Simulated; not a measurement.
# Sr: Ca on the Sr sites

Do Sr and Ca mix on the Sr sites of Sr? Both end members and a few ordered cells of 4 atoms are relaxed.

The COD cell was measured well above room temperature, so it is larger than a cold one.

Computed with an electronic-structure code (DFT PBEsol, scalar-relativistic, plane waves, PAW, unless a step's input says otherwise).

5 further runs of the same task are left out: 2 that didn't finish, 3 set aside as unsound or not needed.

## 1. The system as given

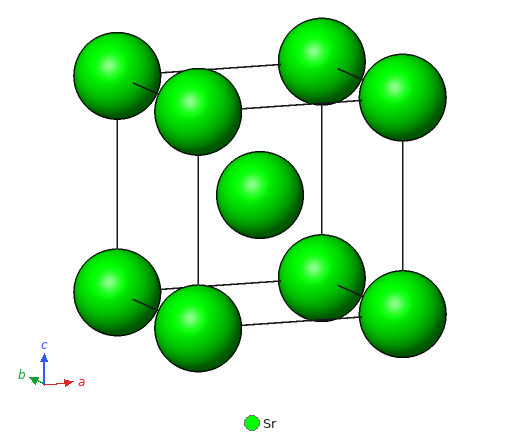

Start, viewed slightly off an axis; strontium green. Atoms on the faces are drawn again on the opposite ones. The cell drawn here is the conventional one.

As a file:

```
Sr
1.0
    -2.33495    2.33495    2.33495
     2.33495   -2.33495    2.33495
     2.33495    2.33495   -2.33495
Sr
1
Direct
  0.00000 0.00000 0.00000
```

This cell was relaxed beforehand with the same method: volume 50.92 Å³/atom, gap on the mesh none (metal).

## 2. A first look at the start (Ca, the other end member)

input.yaml

```yaml
crystal:
  lattice:
    - [-2.1721846081, 2.1721846081, 2.1721846081]
    - [2.1721846081, -2.1721846081, 2.1721846081]
    - [2.1721846081, 2.1721846081, -2.1721846081]
  atoms:
    - { symbol: Ca, position: [0.0, 0.0, 0.0] }
basis:
  ecutwfc: 420
kpoints:
  mp_grid: { grid: [6, 6, 6] }
hamiltonian:
  xc: pbesol
scf:
  occupations: { method: gaussian, width: 0.1 }
output:
  forces: true
  stress: true
  eigenvalues: true
```

Command:

```console
> dft run input.yaml --threads 1 --pin off --max-ram 2560MiB --backend cpu --events-out ev --progress --plain --runs-dir out
```

The log of the run (excerpt; [...] marks lines left out):

```text
Warning: RAYON_NUM_THREADS=1 ignored (pool sized by the plan → 1); use --threads N
[...]
Pseudopotentials: kind: paw
Pseudopotential: Ca, paw, valence charge 10, recommended cutoff 420 eV (normal), Ca.paw
Functional definition: PBEsol
[...]
Crystal: 1 atoms, lattice volume = 40.997 Å³
Basis set: ecut = 420 eV, 791 PW (Γ), exchange–correlation on 54×54×54 points (8 copies of the dense FFT grid, shifted against one another)
Bands: 9, of which v1, the nominal top of the filled ones, is band 5 counted from 1 (4 counted from 0)
Symmetry: 48 space group operations
Space group: Im-3m (ITA 229), of the structure as read, at distance tolerance 3.4e-5 Å
k-points: 16 of 216
[...]
SCF iter   6: F=-1793.714666 eV  HF=-1793.714666 eV  |F-HF|=3.79e-10  |Δ(HF+E_count)|=   1.42e-9  Δρ=1.46e-6  dr2=6.43e-10  ethr=4.44e-10  ⟨swp⟩=2.2  Hψ=510  notcnv=0
[...]
SCF converged after 6 iterations
Free energy (F): -1793.714666 eV
[...]
E sigma→0 (E₀):  -1793.708770 eV
Entropy (-TS):   -0.011793 eV (-11.793 meV/atom)
Fermi energy:    5.137333 eV
[...]
--- Forces (eV/Å), atoms counted from 1 ---
  atom   1  Ca     0.00000000    -0.00000000    -0.00000000
[...]
--- Stress (GPa, compression-positive) ---
       -0.199639      -0.000000       0.000000
       -0.000000      -0.199639      -0.000000
       -0.000000      -0.000000      -0.199639
  P = ⅓ Tr σ = -0.1996 GPa (-1.996 kbar)
--- Band table (eV; the first three rows and the last of 16) ---
  k-point 0: bands = ["-36.7037", "-17.6918", "-17.6918", "-17.6918", "0.9977", "7.4465", "7.4465", "7.4465", "8.5446"]
[...]
```

Wall time 0.4 s (1 thread of Intel Xeon 6975P-C (Granite Rapids), shared host); peak memory 0.31 GiB.

From the probe: pressure -0.2 GPa, largest force 0.00 eV/Å, gap on this mesh none (metal). By this gap the next run takes a mesh of 14×14×14.

## 3. Full relaxation (Ca, the other end member)

Changes to input.yaml since step 2:

```diff
@@ -10,3 +10,3 @@
 kpoints:
-  mp_grid: { grid: [6, 6, 6] }
+  mp_grid: { grid: [14, 14, 14] }
 hamiltonian:
@@ -19 +19,6 @@
   eigenvalues: true
+relax:
+  adjacent_minimum: "off"
+  f_tol: 0.01
+  max_steps: 60
+  cell: { stress_tol: 0.1 }
```

Command:

```console
> dft run input.yaml --threads 1 --pin off --max-ram 2560MiB --backend cpu --events-out ev --progress --plain --runs-dir out
```

The log of the run:

```text
Warning: RAYON_NUM_THREADS=1 ignored (pool sized by the plan → 1); use --threads N
Engine: dft, x86_64-unknown-linux-gnu
[... 3 set-up lines as earlier in the session ...]
  exchange = pbesol_x
  correlation = pbesol_c
Crystal: 1 atoms, lattice volume = 40.997 Å³
Basis set: ecut = 420 eV, 791 PW (Γ), exchange–correlation on 54×54×54 points (8 copies of the dense FFT grid, shifted against one another)
Bands: 9, of which v1, the nominal top of the filled ones, is band 5 counted from 1 (4 counted from 0)
[... 2 set-up lines as earlier in the session ...]
k-points: 104 of 2744
Non-local potential: Ca, projectors of the file, l = 0: 3, l = 1: 2, l = 2: 2
PAW form: soft (Blöchl's): semilocal exchange-correlation on the pseudo side does not see the compensation charge
PAW frozen core: Ca, regenerated for the run's functional, and the local potential with it (the file was generated under x = pbe(κ = 0.804, μ = 0.2195149727645171), c = pbe(β = 0.06672455060314922))
PAW one-centre angular grid: Ca, 110 points (default); XC on 64 Gauss nodes
Initial density: superposition of atomic densities (neutral atoms: chi_scale 0, normalization atom), corrected by the library's trained network
Initial wavefunctions: pseudopotential atomic-orbital guess
Functional: x = pbesol(κ = 0.804, μ = 0.12345679012345678), c = pbesol(β = 0.046)
SCF iter   1: F=—  HF=-1793.720177 eV  |F-HF|=—  |Δ(HF+E_count)|=         —  Δρ=2.34e-3  dr2=1.90e-3  ethr=1.77e-3  ⟨swp⟩=6.0  Hψ=7767  notcnv=0
preconditioner: auto → Kerker (q_TF=auto, 2.157 Å⁻¹)  [metal: Δε(μ)=0.010 eV  Ē_g=3.628 eV  σ=0.100 eV  W_gap=0.06  n_scr=12 (ndim 8)  ℏωp=8.2 eV  f_vac=0.000  D(μ)=1.67/eV (n_scr^D=12)]
SCF iter   2: F=—  HF=-1793.719565 eV  |F-HF|=—  |Δ(HF+E_count)|=   6.11e-4  Δρ=1.06e-3  dr2=3.95e-4  ethr=1.90e-5  ⟨swp⟩=2.2  Hψ=2218  notcnv=0
SCF iter   3: F=—  HF=-1793.719457 eV  |F-HF|=—  |Δ(HF+E_count)|=   1.08e-4  Δρ=2.16e-4  dr2=1.53e-5  ethr=3.95e-6  ⟨swp⟩=2.7  Hψ=1527  notcnv=0
SCF iter   4: F=—  HF=-1793.719456 eV  |F-HF|=—  |Δ(HF+E_count)|=   9.30e-7  Δρ=3.76e-5  dr2=3.56e-7  ethr=1.53e-7  ⟨swp⟩=2.4  Hψ=1460  notcnv=0
iter 5 did not close the SCF: its close was put off for the readings that it lacked (scf_convergence_deferred on its scf_iter line)
SCF iter   5: F=-1793.719456 eV  HF=-1793.719456 eV  |F-HF|=1.66e-8  |Δ(HF+E_count)|=   6.23e-9  Δρ=8.44e-6  dr2=4.31e-8  ethr=3.56e-9  ⟨swp⟩=2.0  Hψ=1429  notcnv=0
SCF iter   6: F=-1793.719456 eV  HF=-1793.719456 eV  |F-HF|=1.53e-10  |Δ(HF+E_count)|=   7.10e-9  Δρ=1.63e-6  dr2=1.32e-9  ethr=4.31e-10  ⟨swp⟩=2.0  Hψ=3311  notcnv=0
SCF 1 converged in 6 iterations: F = -1793.719456 eV  dr2 = 1.32e-9
relax step   1: F+E_penalty+E_count = -1793.71945600 eV  Δ(F+E_penalty+E_count) = +0.000e0 eV  max|allowed force component| = 0.000e0 eV/Å  Δτ_max = 0.0000 Å  P = -0.244 GPa  Ω = 40.997 Å³  (6 SCF iters, dr2 threshold 1.00e-7 eV, accepted)
[... 9 lines left out ...]
relax step   2: F+E_penalty+E_count = -1793.71975998 eV  Δ(F+E_penalty+E_count) = -3.040e-4 eV  max|allowed force component| = 0.000e0 eV/Å  Δτ_max = 0.0000 Å  P = -0.148 GPa  Ω = 40.750 Å³  energy of the carried Pulay correction = +1.310e-6 eV  (3 SCF iters, dr2 threshold 1.00e-7 eV, accepted)
[... 8 lines left out ...]
relax step   3: F+E_penalty+E_count = -1793.71993233 eV  Δ(F+E_penalty+E_count) = -1.724e-4 eV  max|allowed force component| = 0.000e0 eV/Å  Δτ_max = 0.0000 Å  P = +0.002 GPa  Ω = 40.377 Å³  energy of the carried Pulay correction = +3.296e-6 eV  (4 SCF iters, dr2 threshold 5.45e-8 eV, accepted)
[... 8 lines left out ...]
relax step   4: F+E_penalty+E_count = -1793.71992919 eV  Δ(F+E_penalty+E_count) = +3.137e-6 eV  max|allowed force component| = 0.000e0 eV/Å  Δτ_max = 0.0000 Å  P = +0.002 GPa  Ω = 40.377 Å³  stress off target by 1.66e-3 GPa  SCF on the basis re-selected at this cell (its energy is not comparable with the rows above)  (4 SCF iters)
basis re-selected at this cell: Δ(F+E_penalty+E_count) = +3.137e-6 eV, ΔP = -0.000 GPa vs the last step (what re-selecting the basis moved, of the pressure what is left beyond the Pulay correction that the steps carried, after the strain that the cell walked since its last selection, with what the two solves' SCF thresholds leave and, on support functions, any second-order correction that the steps lacked; it is no measure of the basis error at this ecutwfc). This SCF's stress stands 1.66e-3 GPa from its target on what of the cell is left free (relax.cell.stress_tol is 1.00e-1 GPa) and its largest allowed force component is 0.00e0 eV/Å (relax.f_tol is 1.00e-2 eV/Å): within both
SCF converged after 4 iterations
Free energy (F): -1793.719929 eV
Harris-Foulkes:  -1793.719929 eV  (|F-HF|=1.36e-12)
Internal energy: -1793.711723 eV  (E = F + TS)
E sigma→0 (E₀):  -1793.715826 eV
Entropy (-TS):   -0.008206 eV (-8.206 meV/atom)
Fermi energy:    5.246686 eV
--- Per-component energies (eV) ---
  E_band       = -171.013940
  E_kinetic    = 275.642548
  E_local      = -835.655811  (includes V_loc(G=0)·N_el)
  E_nonlocal   = 64.743383
  E_hartree    = 278.696409
  E_xc         = -134.337887
  E_vxc        = -168.320306  (∫ρ·V_xc dr)
  E_paw        = -836.728990  (= ΣΔE_a)
  E_vpaw       = -64.816527  (= ΣTr[D̂ρ^β])
  E_aug_tail   = -0.000006  (compensation charges beyond the density's cutoff)
  E_ewald      = -606.190163
  E_core_change = 0.118794  (= ΣΔE_core)
  E_smearing   = -0.008206  (= −TS)
  E_closure    = -0.000000  (closes the sum)
  Σ components = -1793.719929   (vs F -1793.719929, Δ=0.00e0)
--- Forces (eV/Å), atoms counted from 1 ---
  atom   1  Ca     0.00000000    -0.00000000    -0.00000000
  max |Σ_I F_I| component: 2.07e-30 eV/Å
--- Stress (GPa, compression-positive) ---
        0.001664       0.000000       0.000000
        0.000000       0.001664       0.000000
        0.000000      -0.000000       0.001664
  P = ⅓ Tr σ = 0.0017 GPa (0.017 kbar)
--- Band table (eV; the first three rows and the last of 104) ---
  k-point 0: bands = ["-36.5498", "-17.5361", "-17.5361", "-17.5361", "1.0796", "7.5812", "7.5812", "7.5812", "8.6977"]
  k-point 1: bands = ["-36.5489", "-17.5446", "-17.5389", "-17.5361", "1.1756", "7.5199", "7.5446", "7.6550", "8.6227"]
  k-point 2: bands = ["-36.5463", "-17.5683", "-17.5467", "-17.5361", "1.4582", "7.3563", "7.3815", "7.8722", "8.4991"]
  k-point 103: bands = ["-36.5170", "-17.6561", "-17.6561", "-17.6561", "5.2333", "5.2333", "9.3179", "9.3179", "9.3179"]
--- Relaxed structure (3 steps of the walk, 3 accepted, 1 SCFs on fresh bases) ---
  F+E_penalty+E_count = -1793.71992919 eV   max|allowed force component| = 0.000e0 eV/Å   (the final SCF, on the basis selected at the relaxed cell)
  cell:  # Å, volume = 40.3774 Å³
    - [-2.1611894520224277, 2.1611894520224277, 2.1611894520224277]
    - [2.1611894520224277, -2.1611894520224277, 2.1611894520224277]
    - [2.1611894520224277, 2.1611894520224277, -2.1611894520224277]
  atoms:
    - { symbol: Ca, position: [0.0, 0.0, 0.0] }
```

Wall time 4.6 s (1 thread of Intel Xeon 6975P-C (Granite Rapids), shared host); peak memory 0.38 GiB.

Step by step:

| step | energy from step 1 (eV/cell) | largest force component (eV/Å) | pressure (GPa) | volume (Å³) |
| --- | --- | --- | --- | --- |
| 1 | 0.0000 | 0.0000 | -0.24 | 41.00 |
| 2 | -0.0003 | 0.0000 | -0.15 | 40.75 |
| 3 | -0.0005 | 0.0000 | 0.00 | 40.38 |
| 4 | -0.0005 | 0.0000 | 0.00 | 40.38 |

Step 1 is the start. Step 4 repeats the geometry before it on a plane-wave basis chosen anew for that cell, so its energy need not be comparable with the rows above.

Lengths and angles in the start's conventional setting:

|  | before | after | change |
| --- | --- | --- | --- |
| a (Å) | 4.344 | 4.322 | -0.5 % |
| b (Å) | 4.344 | 4.322 | -0.5 % |
| c (Å) | 4.344 | 4.322 | -0.5 % |
| volume (Å³/atom) | 41.00 | 40.38 | -1.5 % |
| shortest distance (Å) | 3.762 | 3.743 | -0.5 % |
| space group (0.01 Å) | Im-3m | Im-3m | same |

Forces and stress were held to the start's 48 operations: a distortion of lower symmetry was not tested.

## 4. A common cell for all compositions

The supercell (0 1 -1; 1 0 -1; -1 -1 -2, in the relaxed cell's vectors) has 4 atoms and 4 Sr sites. Mesh and smearing are the same for all, so that energies can be compared.

## 5. End member Sr in the supercell

input.yaml

```yaml
crystal:
  lattice:
    - [0.0, -4.6699047914, 4.6699047914]
    - [-4.6699047914, 0.0, 4.6699047914]
    - [-4.6699047914, -4.6699047914, 0.0]
  atoms:
    - { symbol: Sr, position: [0.75, 0.75, 0.75] }
    - { symbol: Sr, position: [0.5, 0.5, 0.5] }
    - { symbol: Sr, position: [0.25, 0.25, 0.25] }
    - { symbol: Sr, position: [0.0, 0.0, 0.0] }
basis:
  ecutwfc: 420
kpoints:
  mp_grid: { grid: [8, 8, 8] }
hamiltonian:
  xc: pbesol
scf:
  occupations: { method: gaussian, width: 0.1 }
output:
  forces: true
  stress: true
  eigenvalues: true
  write_density: true
  write_potential: true
  elf: true
  volumetric_format: npy
relax:
  adjacent_minimum: "off"
  f_tol: 0.015
  max_steps: 60
  cell: { stress_tol: 0.15 }
```

Command:

```console
> dft run input.yaml --threads 1 --pin off --max-ram 2560MiB --backend cpu --events-out ev --progress --plain --runs-dir out
```

The log of the run (excerpt; [...] marks lines left out):

```text
Warning: RAYON_NUM_THREADS=1 ignored (pool sized by the plan → 1); use --threads N
[...]
[... 1 set-up line as earlier in the session ...]
Pseudopotential: Sr, paw, valence charge 10, recommended cutoff 420 eV (normal), Sr.paw
[... 1 set-up line as earlier in the session ...]
[...]
Crystal: 4 atoms, lattice volume = 203.683 Å³
Basis set: ecut = 420 eV, 3943 PW (Γ), exchange–correlation on 90×90×90 points (8 copies of the dense FFT grid, shifted against one another)
[...]
  F+E_penalty+E_count = -13968.85775063 eV   max|allowed force component| = 2.578e-28 eV/Å   (the final SCF, on the basis selected at the relaxed cell)
  cell:  # Å, volume = 203.6827 Å³
    - [0.0, -4.6699047914, 4.6699047914]
    - [-4.6699047914, 0.0, 4.6699047914]
    - [-4.6699047914, -4.6699047914, 0.0]
  atoms:
    - { symbol: Sr, position: [0.75, 0.75, 0.75] }
    - { symbol: Sr, position: [0.5, 0.5, 0.5] }
    - { symbol: Sr, position: [0.25, 0.25, 0.25] }
    - { symbol: Sr, position: [0.0, 0.0, -0.0] }
```

Run time: 8 s. Hardware: 1 thread of Intel Xeon 6975P-C (Granite Rapids), shared host; peak memory 0.52 GiB.

Relaxation path:

```
step  energy from step 1 (eV/cell)  largest force component (eV/Å)  pressure (GPa)  volume (Å³)
   1                        0.0000                          0.0000            0.01       203.68
   2                        0.0000                          0.0000            0.01       203.68
```

Step 1 is the start. Step 2 repeats the geometry before it on a plane-wave basis chosen anew for that cell, so its energy need not be comparable with the rows above.

|  | before | after | change |
| --- | --- | --- | --- |
| a (Å) | 6.604 | 6.604 | 0.0 % |
| b (Å) | 6.604 | 6.604 | 0.0 % |
| c (Å) | 6.604 | 6.604 | 0.0 % |
| volume (Å³/atom) | 50.92 | 50.92 | 0.0 % |
| shortest distance (Å) | 4.044 | 4.044 | 0.0 % |
| space group (0.01 Å) | Im-3m | Im-3m | same |

The run keeps the 192 symmetry operations of the start, so it could not have lowered the symmetry.

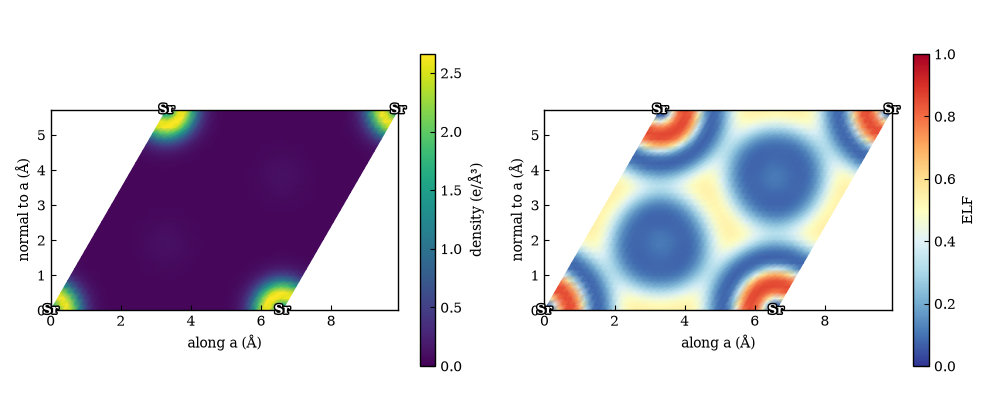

Density (left) and ELF (right) in a lattice plane of the grid's cell (edges 6.60 and 6.60 Å, at 0.000 of the third edge), which holds Sr. Only atoms in the plane are labelled. Both are smooth fields of the valence electrons: close to the nuclei they are not physical.

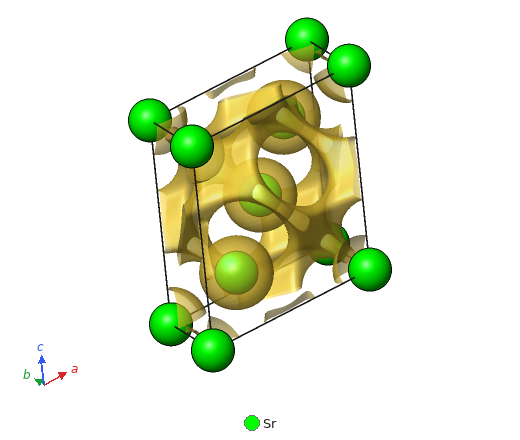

Surface of ELF = 0.50, drawn in one cell.

The highest ELF values outside the cores: 0.56 between the atoms, 2.6 Å from Sr.

(Continued in part 2 of 3.)
